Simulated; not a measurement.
# ZnHgO2: one candidate of a structure search, part 4 of 4

Aim: relax a trial structure of ZnHgO2 and see where it ends.

DFT PBE, scalar-relativistic, plane waves, PAW. The steps go on from the part before.

## Step 5: A further run, with the input changed

File input.yaml:

```yaml
crystal:
  lattice:
    - [3.348472441, 0.0, 0.0]
    - [0.0, 3.348472441, 0.0]
    - [0.0, 0.0, 4.6019860527]
  atoms:
    - { symbol: Zn, position: [0.0, 0.0, 0.0] }
    - { symbol: Hg, position: [0.5, 0.5, 0.5] }
    - { symbol: O, position: [0.0, 0.0, 0.5] }
    - { symbol: O, position: [0.5, 0.5, 0.0] }
basis:
  ecutwfc: 420
kpoints:
  mp_grid: { grid: [14, 14, 10] }
hamiltonian:
  xc: pbe
scf:
  occupations: { method: gaussian, width: 0.1 }
  max_iter: 1
output:
  forces: true
  eigenvalues: true
  stress: true
```

The run is started by

```
$ dft run input.yaml --threads 1 --pin off --max-ram 2048MiB --backend cpu --events-out ev --progress --plain --runs-dir out
```

Output:

```text
Warning: RAYON_NUM_THREADS=1 ignored (pool sized by the plan → 1); use --threads N
Engine: dft, x86_64-unknown-linux-gnu
Pseudopotentials: kind: paw
Pseudopotential: Zn, paw, valence charge 12, recommended cutoff 420 eV (normal), Zn.paw
Pseudopotential: Hg, paw, valence charge 20, recommended cutoff 420 eV (normal), Hg.paw
Pseudopotential: O, paw, valence charge 6, recommended cutoff 420 eV (normal), O.paw
Functional definition: PBE
  parameter kappa = 0.804
  parameter beta = 0.06672455060314922
  exchange = pbe_x(kappa = kappa, mu = beta*pi^2/3)
  correlation = pbe_c(beta = beta)
Crystal: 4 atoms, lattice volume = 51.599 Å³
Basis set: ecut = 420 eV, 1039 PW (Γ), exchange–correlation on 48×48×64 points (8 copies of the dense FFT grid, shifted against one another)
Bands: 27, of which v1, the nominal top of the filled ones, is band 22 counted from 1 (21 counted from 0)
Symmetry: 16 space group operations
Space group: P4/mmm (ITA 123), of the structure as read, at distance tolerance 3.7e-5 Å
k-points: 216 of 1960
Non-local potential: Zn, projectors of the file, l = 0: 2, l = 1: 2, l = 2: 3, l = 3: 1
Non-local potential: Hg, projectors of the file, l = 0: 3, l = 1: 2, l = 2: 2, l = 3: 1
Non-local potential: O, projectors of the file, l = 0: 2, l = 1: 2, l = 2: 1
PAW form: soft (Blöchl's): semilocal exchange-correlation on the pseudo side does not see the compensation charge
PAW one-centre angular grid: Zn, 590 points (default); XC on 64 Gauss nodes
PAW one-centre angular grid: Hg, 590 points (default); XC on 64 Gauss nodes
PAW one-centre angular grid: O, 110 points (default); XC on 64 Gauss nodes
Initial density: superposition of atomic densities (neutral atoms: chi_scale 0, normalization atom), corrected by the library's trained network
Initial wavefunctions: pseudopotential atomic-orbital guess
Functional: x = pbe(κ = 0.804, μ = 0.2195149727645171), c = pbe(β = 0.06672455060314922)
SCF iter   1: F=—  HF=-18264.493183 eV  |F-HF|=—  |Δ(HF+E_count)|=         —  Δρ=2.64e-3  dr2=2.69e-3  ethr=1.77e-3  ⟨swp⟩=4.1  Hψ=53238  notcnv=0
preconditioner: auto → Kerker (q_TF=auto, 2.657 Å⁻¹)  [metal: Δε(μ)=0.031 eV  Ē_g=12.192 eV  σ=0.100 eV  W_gap=0.17  n_scr=18 (ndim 8)  ℏωp=31.0 eV  f_vac=0.000  D(μ)=0.81/eV (n_scr^D=2)]
Error: did not converge after 1 iterations: dr2 = 2.69e-3 (threshold 1.00e-7), under the density mixer `msr1`, which `scf.mixing.algorithm: auto` chose by the deck's other keys (type `scf.mixing.algorithm: msr1` to keep it); raise `scf.max_iter`, which need not help a stalled SCF, or adjust the mixing (`scf.mixing`) or, under a smearing, its width (`scf.occupations.width`, in either direction: another width is another result); this SCF holds its density and magnetisation to the symmetry operations that it keeps, and cannot end on a state that breaks one of them: if the state sought breaks one, re-run with `crystal.symmetry.detect: false`, without `crystal.symmetry.time_reversal: true`, on a non-collinear deck whose state breaks time reversal, with `crystal.symmetry.time_reversal: false` beside it (there exact exchange or a DFT+U term alone can polarise the run; a magnetic state wants starting moments), where the deck allows it (that run may end on another state, and need not converge either); this run sums exchange and correlation on more points than the dense box has (`basis.xc_grid`), where a deck that converges on the dense box may not converge: try another level (where the key is left out runs that use forces, runs that use the stress, dielectric runs by a finite field, finite-displacement phonons, runs of phonons.displacement_patterns under a GGA or a meta-GGA, phonons by method: dfpt, dielectric runs by the response, runs on support functions, runs on PAW files under a meta-GGA or a hybrid on one, runs at kind: all_electron or under a hybrid on a GGA, runs under a text's formulas of a gradient, and runs on PAW files that evaluate rPW86 or Becke's exchange or LYP's correlation can take a finer level, which can go by the root key accuracy; a number is taken as typed), or, where it is served, `1`, the dense box, on which forces and the stress change with where the atoms sit on the grid; a lower level also moves a field's Born charges, by the response (dielectric, § Limitations, in the input reference) or by a finite field; under a meta-GGA, try another mixer (`scf.mixing.algorithm: anderson` or `broyden`); mind that the stability of the state on which such a run converges can go unchecked at the default of `scf.lower_state_search`; see `basis.xc_grid`, Limitations — the other mixer that `auto` picks from is left to try (`scf.mixing.algorithm: broyden`); it can need more iterations, either can converge an SCF that the other leaves open, and the two can end on different states; the input reference at `scf.mixing.algorithm` says more, and from which start to try it
```

Wall time 5.2 s (1 thread of Intel Xeon Platinum 8375C at 2.90GHz (Ice Lake), shared host); peak memory 0.49 GiB.

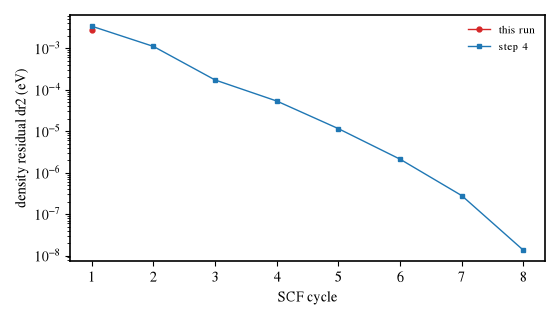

Convergence of the two runs.

## Step 6: Reading the log

The SCF did not converge in 1 cycle. The density residual dr2 stood at 0.00269 eV (threshold 1.0e-7). Nothing that it prints is a result.

In the input, scf.max_iter is 1. The limit on iterations ended the loop before it was done.

Remedy: delete scf.max_iter (the default then holds).

## Step 7: Outcome

The summary covers parts 1 to 4. Changes of volume or cell count from the first structure of part 1.

| quantity | value |
| --- | --- |
| symmetry at the end (tolerance 0.05 Å) | space group P4/mmm (No. 123) |
| conventional cell | a = 3.348 Å, b = 3.348 Å, c = 4.602 Å, α = 90.00°, β = 90.00°, γ = 90.00° |
| volume | 12.90 Å³/atom |
| energy over the elements (uncorrected; H, N, O, F and Cl as molecules) | -0.52 eV/atom |
| gap on the mesh | none (metal) |

**Reading.** The space group P4/mmm (No. 123) is kept, and the volume per atom shrinks by 4.8 % from the first guess. It lies below the elements, which doesn't yet make it stable: competing phases were not computed in this session. No finished test with a distortion of lower symmetry is shown, so the end may be a saddle point. Spin-orbit coupling is left out for Hg.
